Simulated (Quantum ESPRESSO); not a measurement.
# Bands by layer and vacuum level of the (100) face of NaBi (slab Na3Bi2), part 5 of 7

Wanted: the bands by layer, the work function or ionisation potential, and valence spectra of the (100) face of NaBi (slab Na3Bi2).

Quantum ESPRESSO 7.5; DFT, PBEsol, plane waves, norm-conserving PseudoDojo pseudopotentials, scalar-relativistic (the session's first sound run).

So far, work function, upper face (eV): step 5 (planar potential and vacuum level) 2.42.

**7. Bands by layer**

The bands are solved at chosen points on the fixed potential, and their plane-wave coefficients give each state's share by layer.

File bands.in:

```
&control
  calculation = 'bands'
  prefix = 'pes'
  outdir = './tmp'
  pseudo_dir = './pp'
  verbosity = 'high'
/
&system
  ibrav = 0
  nat = 5
  ntyp = 2
  ecutwfc = 88.0
  ecutrho = 352.0
  occupations = 'smearing'
  nbnd = 37
  smearing = 'fd'
  degauss = 0.00367
/
&electrons
  conv_thr = 5e-09
  mixing_beta = 0.3
  electron_maxstep = 120
  mixing_mode = 'local-TF'
  diago_full_acc = .true.
/
ATOMIC_SPECIES
Na 22.9898 Na.upf
Bi 208.9804 Bi.upf
CELL_PARAMETERS angstrom
 3.405203480 0.000000000 0.000000000
 0.000000000 4.867139050 0.000000000
 0.000000000 0.000000000 22.810405880
ATOMIC_POSITIONS crystal
Na 0.500000000 0.500000000 0.640023330
Bi 1.000000000 1.000000000 0.575211460
Na 0.500000000 0.500000000 0.500000000
Bi 1.000000000 1.000000000 0.424788540
Na 0.500000000 0.500000000 0.359976670
K_POINTS crystal
48
 0.50000000 0.00000000 0.00000000 1
 0.46428571 0.00000000 0.00000000 1
 0.42857143 0.00000000 0.00000000 1
 0.39285714 0.00000000 0.00000000 1
 0.35714286 0.00000000 0.00000000 1
 0.32142857 0.00000000 0.00000000 1
 ! [... 40 more points ...]
 0.50000000 0.10000000 0.00000000 1
 0.50000000 0.05000000 0.00000000 1
```

Run with:

```sh
> OMP_NUM_THREADS=1 mpirun -n 8 pw.x -nk 8 -in bands.in > bands.out
```

Log:

```text
[banner, memory and clock lines left out]
Program PWSCF v.7.5 starts

          URL

     Atomic positions and unit cell read from directory:
     ./tmp/pes.save/

     Message from routine setup:
     using ibrav=0 with symmetry is DISCOURAGED, use correct ibrav instead

     G-vector sticks info

     bravais-lattice index     =            0
     lattice parameter (alat)  =       6.4349  a.u.
     unit-cell volume          =    2551.2113 (a.u.)^3
     number of atoms/cell      =            5
     number of atomic types    =            2
     number of electrons       =        57.00
     number of Kohn-Sham states=           37
     kinetic-energy cutoff     =      88.0000  Ry
     charge density cutoff     =     352.0000  Ry
     Exchange-correlation= PBESOL
                           (   1   4  10   8   0   0   0)

     celldm(1)=   6.434902  celldm(2)=   0.000000  celldm(3)=   0.000000
     celldm(4)=   0.000000  celldm(5)=   0.000000  celldm(6)=   0.000000

     crystal axes: (cart. coord. in units of alat)
               a(1) = (   1.000000   0.000000   0.000000 )
               a(2) = (   0.000000   1.429324   0.000000 )
               a(3) = (   0.000000   0.000000   6.698691 )

     reciprocal axes: (cart. coord. in units 2 pi/alat)
               b(1) = (  1.000000  0.000000  0.000000 )
               b(2) = (  0.000000  0.699631  0.000000 )
               b(3) = (  0.000000  0.000000  0.149283 )

     PseudoPot. # 1 for Na read from file:
     ./pp/Na.upf
     Pseudo is Norm-conserving, Zval =  9.0
     Generated using ONCVPSP code by D. R. Hamann
     Using radial grid of 2016 points,  4 beta functions with:
                l(1) =   0
                l(2) =   0
                l(3) =   1
                l(4) =   1

     PseudoPot. # 2 for Bi read from file:
     ./pp/Bi.upf
     Pseudo is Norm-conserving + core correction, Zval = 15.0
     Generated using ONCVPSP code by D. R. Hamann
     Using radial grid of 1472 points,  6 beta functions with:
                l(1) =   0
                l(2) =   0
                l(3) =   1
                l(4) =   1
                l(5) =   2
                l(6) =   2

     atomic species   valence    mass     pseudopotential
     Na                9.00    22.98980     Na( 1.00)
     Bi               15.00   208.98040     Bi( 1.00)

      8 Sym. Ops., with inversion, found

                                    s                        frac. trans.

      isym =  1     identity

 cryst.   s( 1) = (     1          0          0      )
                  (     0          1          0      )
                  (     0          0          1      )

 cart.    s( 1) = (  1.0000000  0.0000000  0.0000000 )
                  (  0.0000000  1.0000000  0.0000000 )
                  (  0.0000000  0.0000000  1.0000000 )

      isym =  2     180 deg rotation - cart. axis [0,0,1]

 cryst.   s( 2) = (    -1          0          0      )
                  (     0         -1          0      )
                  (     0          0          1      )

 cart.    s( 2) = ( -1.0000000  0.0000000  0.0000000 )
                  (  0.0000000 -1.0000000  0.0000000 )
                  (  0.0000000  0.0000000  1.0000000 )

      isym =  3     180 deg rotation - cart. axis [0,1,0]

 cryst.   s( 3) = (    -1          0          0      )
                  (     0          1          0      )
                  (     0          0         -1      )

 cart.    s( 3) = ( -1.0000000  0.0000000  0.0000000 )
                  (  0.0000000  1.0000000  0.0000000 )
                  (  0.0000000  0.0000000 -1.0000000 )

      isym =  4     180 deg rotation - cart. axis [1,0,0]

 cryst.   s( 4) = (     1          0          0      )
                  (     0         -1          0      )
                  (     0          0         -1      )

 cart.    s( 4) = (  1.0000000  0.0000000  0.0000000 )
                  (  0.0000000 -1.0000000  0.0000000 )
                  (  0.0000000  0.0000000 -1.0000000 )

      isym =  5     inversion

 cryst.   s( 5) = (    -1          0          0      )
[...]
cart.    s( 5) = ( -1.0000000  0.0000000  0.0000000 )
[...]
isym =  6     inv. 180 deg rotation - cart. axis [0,0,1]

 cryst.   s( 6) = (     1          0          0      )
[...]
cart.    s( 6) = (  1.0000000  0.0000000  0.0000000 )
[...]
isym =  7     inv. 180 deg rotation - cart. axis [0,1,0]

 cryst.   s( 7) = (     1          0          0      )
                  (     0         -1          0      )
                  (     0          0          1      )

 cart.    s( 7) = (  1.0000000  0.0000000  0.0000000 )
                  (  0.0000000 -1.0000000  0.0000000 )
                  (  0.0000000  0.0000000  1.0000000 )

      isym =  8     inv. 180 deg rotation - cart. axis [1,0,0]

 cryst.   s( 8) = (    -1          0          0      )
                  (     0          1          0      )
                  (     0          0          1      )

 cart.    s( 8) = ( -1.0000000  0.0000000  0.0000000 )
                  (  0.0000000  1.0000000  0.0000000 )
                  (  0.0000000  0.0000000  1.0000000 )

   Cartesian axes

     site n.     atom                  positions (alat units)
         1        Na     tau(   1) = (   0.5000000   0.7146620   4.2873185  )
         2        Bi     tau(   2) = (   1.0000000   1.4293240   3.8531638  )
         3        Na     tau(   3) = (   0.5000000   0.7146620   3.3493455  )
         4        Bi     tau(   4) = (   1.0000000   1.4293240   2.8455272  )
         5        Na     tau(   5) = (   0.5000000   0.7146620   2.4113725  )

   Crystallographic axes

     site n.     atom                  positions (cryst. coord.)
         1        Na     tau(   1) = (  0.5000000  0.5000000  0.6400233  )
         2        Bi     tau(   2) = (  1.0000000  1.0000000  0.5752115  )
         3        Na     tau(   3) = (  0.5000000  0.5000000  0.5000000  )
         4        Bi     tau(   4) = (  1.0000000  1.0000000  0.4247885  )
         5        Na     tau(   5) = (  0.5000000  0.5000000  0.3599767  )

     number of k points=    48  Fermi-Dirac smearing, width (Ry)=  0.0037
                       cart. coord. in units 2pi/alat
        k(    1) = (   0.5000000   0.0000000   0.0000000), wk =   0.0416667
        k(    2) = (   0.4642857   0.0000000   0.0000000), wk =   0.0416667
        k(    3) = (   0.4285714   0.0000000   0.0000000), wk =   0.0416667
        k(    4) = (   0.3928571   0.0000000   0.0000000), wk =   0.0416667
        k(    5) = (   0.3571429   0.0000000   0.0000000), wk =   0.0416667
        k(    6) = (   0.3214286   0.0000000   0.0000000), wk =   0.0416667
        k(    7) = (   0.2857143   0.0000000   0.0000000), wk =   0.0416667
        k(    8) = (   0.2500000   0.0000000   0.0000000), wk =   0.0416667
        k(    9) = (   0.2142857   0.0000000   0.0000000), wk =   0.0416667
        k(   10) = (   0.1785714   0.0000000   0.0000000), wk =   0.0416667
        k(   11) = (   0.1428571   0.0000000   0.0000000), wk =   0.0416667
        k(   12) = (   0.1071429   0.0000000   0.0000000), wk =   0.0416667
        k(   13) = (   0.0714286   0.0000000   0.0000000), wk =   0.0416667
        k(   14) = (   0.0357143   0.0000000   0.0000000), wk =   0.0416667
        k(   15) = (   0.0000000   0.0000000   0.0000000), wk =   0.0416667
        k(   16) = (   0.0000000   0.0349816   0.0000000), wk =   0.0416667
[...]
cryst. coord.
[...]
k(   41) = (   0.5000000   0.4000000   0.0000000), wk =   0.0416667
        k(   42) = (   0.5000000   0.3500000   0.0000000), wk =   0.0416667
        k(   43) = (   0.5000000   0.3000000   0.0000000), wk =   0.0416667
        k(   44) = (   0.5000000   0.2500000   0.0000000), wk =   0.0416667
        k(   45) = (   0.5000000   0.2000000   0.0000000), wk =   0.0416667
        k(   46) = (   0.5000000   0.1500000   0.0000000), wk =   0.0416667
        k(   47) = (   0.5000000   0.1000000   0.0000000), wk =   0.0416667
        k(   48) = (   0.5000000   0.0500000   0.0000000), wk =   0.0416667

     Dense  grid:   284597 G-vectors     FFT dimensions: (  40,  60, 270)

     Dynamical RAM for                 wfc:      20.08 MB

     Dynamical RAM for     wfc (w. buffer):      20.08 MB

     Dynamical RAM for           str. fact:       8.69 MB

     Dynamical RAM for           local pot:       0.00 MB

     Dynamical RAM for          nlocal pot:      32.56 MB

     Dynamical RAM for                qrad:       3.01 MB

     Dynamical RAM for          rho,v,vnew:      27.86 MB

     Dynamical RAM for           G-vectors:      18.46 MB

     Dynamical RAM for          h,s,v(r/c):       0.25 MB

     Dynamical RAM for          <psi|beta>:       0.03 MB

     Dynamical RAM for                 psi:      40.16 MB

     Dynamical RAM for                hpsi:      40.16 MB

     Dynamical RAM for      wfcinit/wfcrot:      40.19 MB

     The potential is recalculated from file :
     ./tmp/pes.save/charge-density

     Starting wfcs are   33 randomized atomic wfcs +    4 random wfcs

     Band Structure Calculation
     Davidson diagonalization with overlap

     Computing kpt #:     1  of     6 on this pool

     Computing kpt #:     2  of     6 on this pool

     Computing kpt #:     3  of     6 on this pool

     Computing kpt #:     4  of     6 on this pool

     Computing kpt #:     5  of     6 on this pool

     Computing kpt #:     6  of     6 on this pool

     ethr =  8.77E-12,  avg # of iterations = 43.9

     End of band structure calculation

          k = 0.5000 0.0000 0.0000 ( 35584 PWs)   bands (ev):

   -51.7739 -51.7739 -51.2917 -23.9047 -23.9030 -23.8989 -23.8988 -23.8343
   -23.8342 -23.4219 -23.4090 -23.3707 -21.3525 -21.3208 -21.2994 -21.2925
   -21.2909 -21.2601 -21.2320 -21.2092 -21.1836 -21.1812  -8.8918  -8.1832
    -2.8891  -2.0679  -0.3685   1.1213   1.9616   2.0109   3.4232   3.8213
     4.0978   5.0190   5.0606   5.4581   5.8077

          k = 0.4643 0.0000 0.0000 ( 35580 PWs)   bands (ev):

   -51.7739 -51.7739 -51.2917 -23.9048 -23.9030 -23.8982 -23.8982 -23.8343
   -23.8343 -23.4212 -23.4091 -23.3708 -21.3517 -21.3201 -21.3000 -21.2918
   -21.2902 -21.2602 -21.2321 -21.2097 -21.1855 -21.1833  -8.9227  -8.2134
    -2.8206  -1.9997  -0.4115   1.0859   1.9248   1.9415   3.4049   3.8020
     4.1327   4.9400   4.9880   5.5791   5.6992

          k = 0.4286 0.0000 0.0000 ( 35556 PWs)   bands (ev):

   -51.7740 -51.7740 -51.2918 -23.9050 -23.9033 -23.8965 -23.8964 -23.8345
   -23.8345 -23.4194 -23.4093 -23.3710 -21.3494 -21.3180 -21.3019 -21.2896
   -21.2879 -21.2603 -21.2323 -21.2115 -21.1909 -21.1889  -9.0107  -8.2992
    -2.6204  -1.8001  -0.5317   0.9860   1.7617   1.8208   3.2723   3.8363
     4.1633   4.7451   4.9242   5.5335   5.6968

          k = 0.3929 0.0000 0.0000 ( 35526 PWs)   bands (ev):

   -51.7741 -51.7741 -51.2919 -23.9054 -23.9036 -23.8936 -23.8935 -23.8348
   -23.8348 -23.4165 -23.4097 -23.3714 -21.3455 -21.3146 -21.3054 -21.2860
   -21.2843 -21.2605 -21.2326 -21.2165 -21.1994 -21.1960  -9.1436  -8.4289
    -2.3015  -1.4826  -0.7072   0.8369   1.5239   1.6658   3.0331   3.8571
     4.0773   4.6964   4.7952   5.4090   5.5409

          k = 0.3571 0.0000 0.0000 ( 35565 PWs)   bands (ev):

[...]
3.8927   4.5725   4.8570   5.1603   5.6219

          k = 0.3214 0.0000 0.0000 ( 35559 PWs)   bands (ev):

[...]
3.6715   4.3263   4.7134   5.4128   5.4858

          k = 0.2857 0.0000 0.0000 ( 35541 PWs)   bands (ev):

[...]
3.4475   4.0910   4.4552   5.2699   5.7829

          k = 0.2500 0.0000 0.0000 ( 35519 PWs)   bands (ev):

[...]
3.2368   3.8790   4.2166   5.0560   5.6058

          k = 0.2143 0.0000 0.0000 ( 35583 PWs)   bands (ev):

[...]
3.0484   3.6976   4.0071   4.8623   5.4063

          k = 0.1786 0.0000 0.0000 ( 35595 PWs)   bands (ev):

[...]
2.8923   3.5583   3.8289   4.6949   5.2332

          k = 0.1429 0.0000 0.0000 ( 35585 PWs)   bands (ev):

[...]
2.8739   3.5140   3.6826   4.5564   5.0901

          k = 0.1071 0.0000 0.0000 ( 35597 PWs)   bands (ev):

[...]
3.1005   3.5686   3.8312   4.4493   4.9781

          k = 0.0714 0.0000 0.0000 ( 35635 PWs)   bands (ev):

[...]
3.4871   3.6510   4.3420   4.4599   4.8976

          k = 0.0357 0.0000 0.0000 ( 35611 PWs)   bands (ev):

[...]
3.4382   4.1928   4.3164   4.8490   4.9559

          k = 0.0000 0.0000 0.0000 ( 35637 PWs)   bands (ev):

[...]
3.4218   4.3017   4.4227   4.8323   5.1704

          k = 0.0000 0.0350 0.0000 ( 35617 PWs)   bands (ev):

[...]
3.4363   4.3163   4.4272   4.8105   5.1756

[...]
k = 0.5000 0.2799 0.0000 ( 35482 PWs)   bands (ev):

[...]
4.2363   4.3133   5.0943   5.1918   5.7259

          k = 0.5000 0.2449 0.0000 ( 35526 PWs)   bands (ev):

[...]
4.0810   4.3990   5.0207   5.1822   5.8455

          k = 0.5000 0.2099 0.0000 ( 35530 PWs)   bands (ev):

[...]
3.9917   4.4777   4.9021   5.2605   5.8910

          k = 0.5000 0.1749 0.0000 ( 35508 PWs)   bands (ev):

[...]
4.1446   4.5113   4.8945   5.3051   5.8651

          k = 0.5000 0.1399 0.0000 ( 35494 PWs)   bands (ev):

[...]
4.1977   4.4687   5.0662   5.3062   5.8078

          k = 0.5000 0.1049 0.0000 ( 35522 PWs)   bands (ev):

[...]
4.3345   4.3418   5.2636   5.3882   5.4910

          k = 0.5000 0.0700 0.0000 ( 35546 PWs)   bands (ev):

   -51.7739 -51.7739 -51.2917 -23.9048 -23.9030 -23.8988 -23.8988 -23.8343
   -23.8343 -23.4219 -23.4091 -23.3708 -21.3523 -21.3208 -21.2993 -21.2929
   -21.2910 -21.2600 -21.2320 -21.2091 -21.1833 -21.1810  -8.8809  -8.1720
    -2.8576  -2.0415  -0.3419   0.8183   1.6163   2.1262   3.4789   4.1213
     4.1370   4.7888   5.1779   5.2344   5.7053

          k = 0.5000 0.0350 0.0000 ( 35566 PWs)   bands (ev):

   -51.7739 -51.7739 -51.2917 -23.9047 -23.9030 -23.8988 -23.8988 -23.8343
   -23.8342 -23.4219 -23.4090 -23.3707 -21.3525 -21.3208 -21.2994 -21.2926
   -21.2909 -21.2601 -21.2320 -21.2092 -21.1835 -21.1812  -8.8890  -8.1804
    -2.8811  -2.0612  -0.3617   1.0361   1.8386   2.0696   3.4372   3.9107
     4.1081   5.0713   5.1004   5.2348   5.7059

     XML data file, pseudopotentials, collected wavefunctions

                                        0.00s GPU  (     278 calls)
```

Run time: 82 s. Hardware: 8 MPI ranks of Arm Neoverse V2, shared host; 11 min of CPU time.

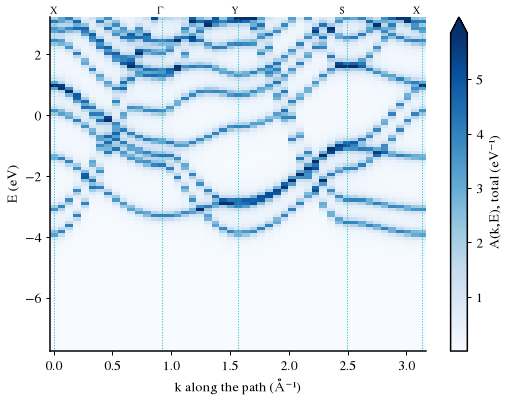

A(k,E), total over k along the path and E. Zero: Fermi level.

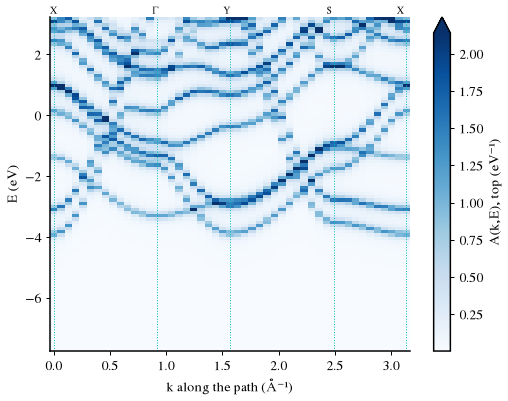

A(k,E), top over k along the path and E. Zero: Fermi level.

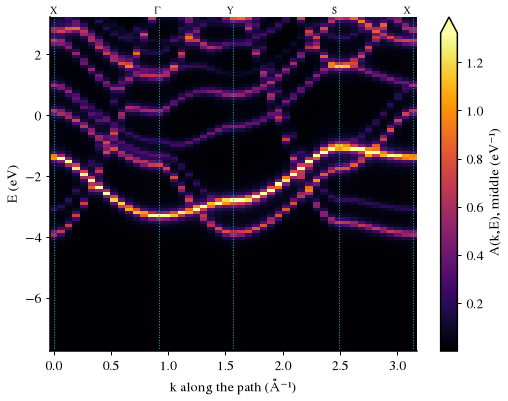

A(k,E), middle over k along the path and E. Zero: Fermi level.

Peaks of A(k,E) at the labelled points: for each region the eleven nearest the zero at most, each over 6 % of that point's highest, and the highest may be left out; weight and spread sum the levels within three half widths or 0.3 eV, so near peaks share levels. Peaks of the spectral function, the first 40 of 95 rows:

```tsv
point	weight on	E (eV)	A (1/eV)	weight near the peak	rms spread of levels (eV)
X	total	-3.9	4.011	1	0
X	total	-3.08	4.011	1	0
X	total	-1.38	3.999	1	0
X	total	0.12	4.059	1	0
X	total	0.98	7.334	2	0.025
X	total	2.42	4.218	1	0
X	total	2.82	4.454	2	0.138
X	total	3.08	4.303	2	0.138
X	top	-3.9	1.306	0.325	0
X	top	-3.08	1.598	0.4	0
X	top	-1.38	1.106	0.276	0
X	top	0.12	1.314	0.322	0
X	top	0.98	2.83	0.772	0.025
X	top	2.42	1.613	0.382	0
X	top	2.82	1.652	0.834	0.137
X	top	3.1	1.989	0.834	0.137
X	middle	-3.9	0.692	0.174	0
X	middle	-3.08	0.214	0.051	0
X	middle	-1.38	1.403	0.353	0
X	middle	0.12	0.725	0.18	0
X	middle	1	0.575	0.154	0.023
X	middle	2.42	0.77	0.185	0
X	middle	2.82	0.777	0.202	0.073
Γ	total	-3.32	3.964	1	0
Γ	total	-1.62	4.261	1	0
Γ	total	-1.3	4.336	1	0
Γ	total	-0.86	4.147	1	0
Γ	total	0.12	4.076	1	0
Γ	total	1.26	4.613	2	0.102
Γ	total	1.46	4.659	2	0.102
Γ	total	2.06	4.333	1	0
Γ	total	2.42	4.283	1	0
Γ	top	-3.32	1.137	0.286	0
Γ	top	-1.62	1.397	0.322	0
Γ	top	-1.3	1.751	0.409	0
Γ	top	-0.86	1.641	0.397	0
Γ	top	0.12	1.572	0.386	0
Γ	top	1.26	1.564	0.715	0.102
Γ	top	1.46	1.736	0.715	0.102
Γ	top	2.06	1.626	0.391	0
```

States with weight above 0.08 nearest the zero at X of the zone, within the window kept, -3.9 to 3.2 eV (levels that the program groups as degenerate share a row):

```tsv
E (eV)	weight, total	weight, top	weight, middle
-3.90	1.00	0.33	0.17
-3.07	1.00	0.40	0.05
-1.38	1.00	0.28	0.35
0.12	1.00	0.32	0.18
0.95	1.00	0.40	0.05
1.00	1.00	0.38	0.10
2.42	1.00	0.38	0.18
2.81	1.00	0.36	0.19
3.09	1.00	0.47	0.01
```

States with weight above 0.08 nearest the zero at Γ of the zone, within the window kept, -3.9 to 3.2 eV (levels that the program groups as degenerate share a row):

```tsv
E (eV)	weight, total	weight, top	weight, middle
-3.31	1.00	0.29	0.34
-1.63	1.00	0.32	0.18
-1.31	1.00	0.41	0.07
-0.85	1.00	0.40	0.05
0.12	1.00	0.39	0.15
1.26	1.00	0.33	0.16
1.47	1.00	0.38	0.07
2.06	1.00	0.39	0.04
2.42	1.00	0.08	0.02
```

States with weight above 0.08 nearest the zero at Y of the zone, within the window kept, -3.9 to 3.2 eV (levels that the program groups as degenerate share a row):

```tsv
E (eV)	weight, total	weight, top	weight, middle
-3.88	1.00	0.31	0.20
-2.96	1.00	0.41	0.05
-2.81	1.00	0.28	0.35
-0.38	1.00	0.37	0.11
0.68	1.00	0.40	0.14
1.33	1.00	0.46	0.02
2.35	1.00	0.44	0.07
3.11	1.00	0.40	0.04
3.17	1.00	0.32	0.18
```

States with weight above 0.08 nearest the zero at S of the zone, within the window kept, -3.9 to 3.2 eV (levels that the program groups as degenerate share a row):

```tsv
E (eV)	weight, total	weight, top	weight, middle
-3.52	1.00	0.33	0.17
-2.77	1.00	0.40	0.05
-1.75	1.00	0.32	0.20
-1.06	1.00	0.27	0.36
-0.93	1.00	0.40	0.05
1.60	1.00	0.31	0.20
1.66	1.00	0.34	0.14
2.52	1.00	0.42	0.04
3.22	1.00	0.38	0.19
```

[end of part 5 of 7]

[Logs are printed without paths, hosts, clocks, repeated set-up lines and the standing remarks that a program may print on its own settings, such as how far it seeks lower states.]

[Hosts, paths, dates, database ids (printed as entryN), source tags and the programs' standing remarks are cut or masked in the printed files.]

[Maps of the electrostatic potential energy from the unnamed code leave out the sawtooth potential of an applied field or a dipole correction, so their vacuum need not be flat; work functions include it.]
